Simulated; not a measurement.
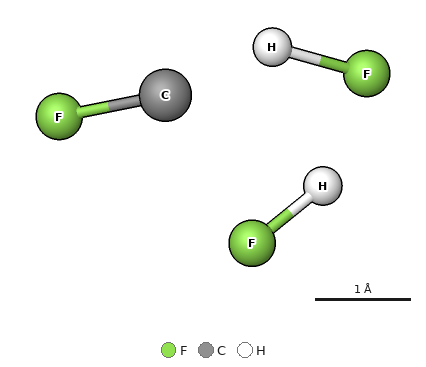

**Figure 1.** The structure as given in the input (ball-and-stick view, seen at an oblique angle).

**CH$_{2}$F$_{3}$: single-point calculation**

The run: single-point calculation of CH$_{2}$F$_{3}$, multiplicity 2. Method and program: UKS PBE0-D4/def2-TZVPP.

The geometry is a transition state. The geometry comes from this level: PBE0-D4/def2-TZVP.

### What the program printed
```
Functional definition: PBE0
  name "PBE0"
  cite "Adamo & Barone, J. Chem. Phys. 110, 6158 (1999) doi:10.1063/1.478522"
  cite "Perdew, Burke & Ernzerhof, Phys. Rev. Lett. 77, 3865 (1996) doi:10.1103/PhysRevLett.77.3865"
  parent pbe
  parameter a = 0.25
  parameter kappa = 0.804
  parameter beta = 0.06672455060314922
  exchange = (1 - a)*pbe_x(kappa = kappa, mu = beta*pi^2/3) + a*exact_x
  correlation = pbe_c(beta = beta)
766 factors; their error is unknown
mean field evaluation 1: about -9208.7883 eV, gradient 2.8e1 eV
mean field evaluation 2: about -9205.7697 eV, gradient 4.3e1 eV
mean field evaluation 4: about -9210.8857 eV, gradient 1.2e0 eV
mean field evaluation 8: about -9210.8901 eV, gradient 4.7e-2 eV
mean field evaluation 16: about -9210.9252 eV, gradient 8.6e-4 eV
mean field -9210.92516689 eV, -338.4952564938 hartree, gradient 2.4e-5 eV, S^2 0.754223; 0 other end points of the search recorded, 0 dependent functions left out
reference -9210.92518428 eV, -338.4952571330 hartree; 18, 17 occupied and 134, 135 virtual orbitals, 766 factors
Total energy: -9210.97023374 eV, -338.4969126702 hartree
```

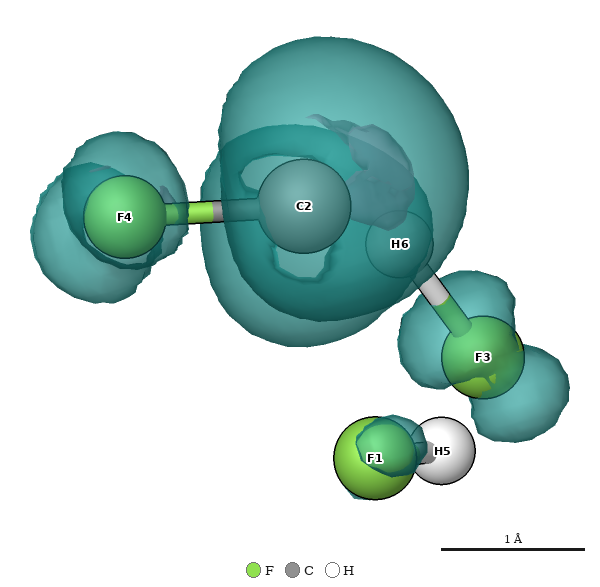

**Figure 2.** Isosurfaces of the spin density (α minus β) at +0.03 (teal) and −0.03 e/Å³ (pink), seen at an oblique angle. The unpaired spin (1 electron) lies mostly on C2 (about 0.7) and F4 (about 0.1), in electrons by Hirshfeld's partition.

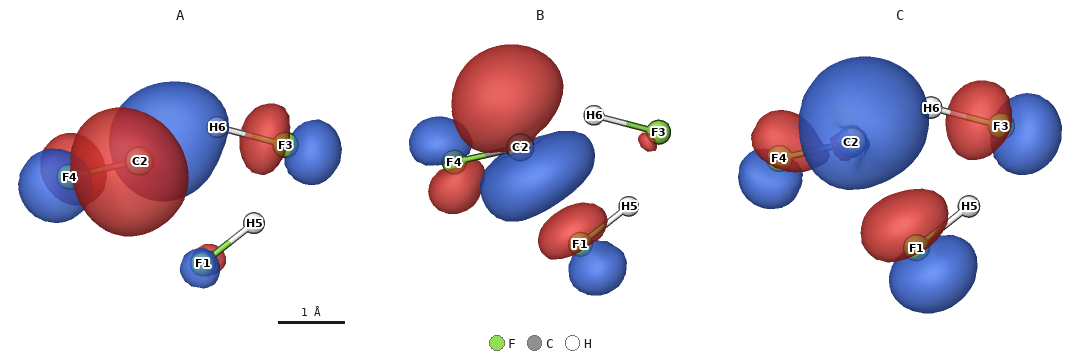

**Figure 3.** Three frontier orbitals at ±0.15 Å⁻³ᐟ² (blue and red are the two phases). C is the HOMO−1 (α) (−11.04 eV). It lies mainly on C2 (40 %), F1 (25 %), F3 (15 %) and F4 (10 %). A is the HOMO (α) (−7.60 eV). Its weight (Hirshfeld) is mainly on C2 (60 %), F4 (20 %) and F3 (10 %). B is the LUMO (α) (−1.94 eV). Its weight (Hirshfeld) is mainly on C2 (65 %), F1 (15 %) and F4 (15 %). The HOMO–LUMO gap is 5.66 eV between the orbital energies.

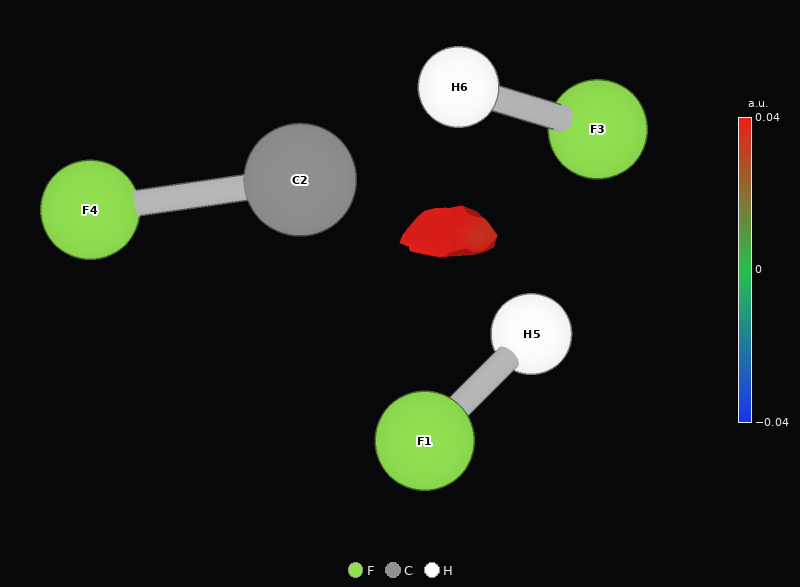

**Figure 4.** Non-covalent interaction (NCI) plot: the surface where the reduced density gradient is 0.4, for densities under 0.05 a.u., coloured by sign(λ₂)ρ; seen at a tilt. Between H5 and F3 on one side and C2 on the other: a weak, van der Waals-like contact (green).

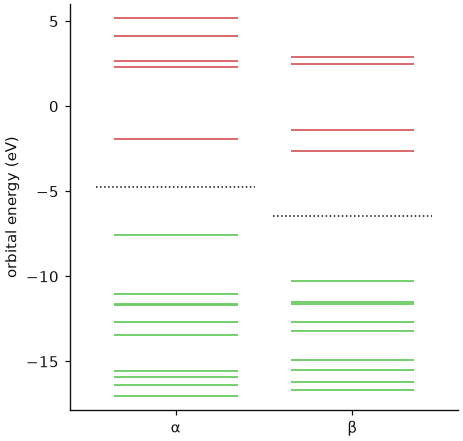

**Figure 5.** Orbital energies near the frontier for α and β spins; the dotted line parts filled from empty levels, and levels within 0.02 eV of each other stand side by side. α: highest filled −7.60 eV, lowest empty −1.94 eV, 5.66 eV apart; β: highest filled −10.30 eV, lowest empty −2.66 eV, 7.64 eV apart.

The run was set up as follows.

### Input file
```yaml
crystal:
  periodic: [false, false, false]
  atoms:
    - {symbol: F, position_ang: [0.316761, 0.721767, -0.962584]}
    - {symbol: C, position_ang: [0.293747, 0.469796, 0.870957]}
    - {symbol: F, position_ang: [-1.133478, -0.948127, -0.450378]}
    - {symbol: F, position_ang: [1.524634, 0.283221, 1.105030]}
    - {symbol: H, position_ang: [-0.393559, -0.030296, -1.020530]}
    - {symbol: H, position_ang: [-0.608005, -0.496460, 0.457605]}
basis:
  gaussian: {orbitals: def2-TZVPP}
magnetization: {spin_polarized: true, initial_magnetization: 1}
hamiltonian: {xc: pbe0, dispersion: d4}
output: {orbitals: {seedname: orbitals}}
```

Launch command:
```bash
dft run in.yaml --threads 4 --pin off --events-out ev --progress --plain --max-ram 9574MiB
```

### Summary

```json
{"quantity": "outcome", "value": "converged"}
{"quantity": "total energy", "value": "−9210.9702 eV"}
{"quantity": "mean-field energy", "value": "−9210.9252 eV"}
{"quantity": "dispersion energy", "value": "−0.0450 eV"}
{"quantity": "⟨S²⟩", "value": "0.754"}
{"quantity": "SCF solution under orbital rotations", "value": "stable"}
{"quantity": "HOMO (either spin)", "value": "−7.60 eV"}
{"quantity": "LUMO (either spin)", "value": "−2.66 eV"}
{"quantity": "hardware", "value": "4 threads of Arm Neoverse V1, 23 GiB of memory available, shared host"}
{"quantity": "wall time", "value": "1.6 s (CPU time 5.9 s)"}
{"quantity": "peak memory", "value": "0.28 GiB"}
```
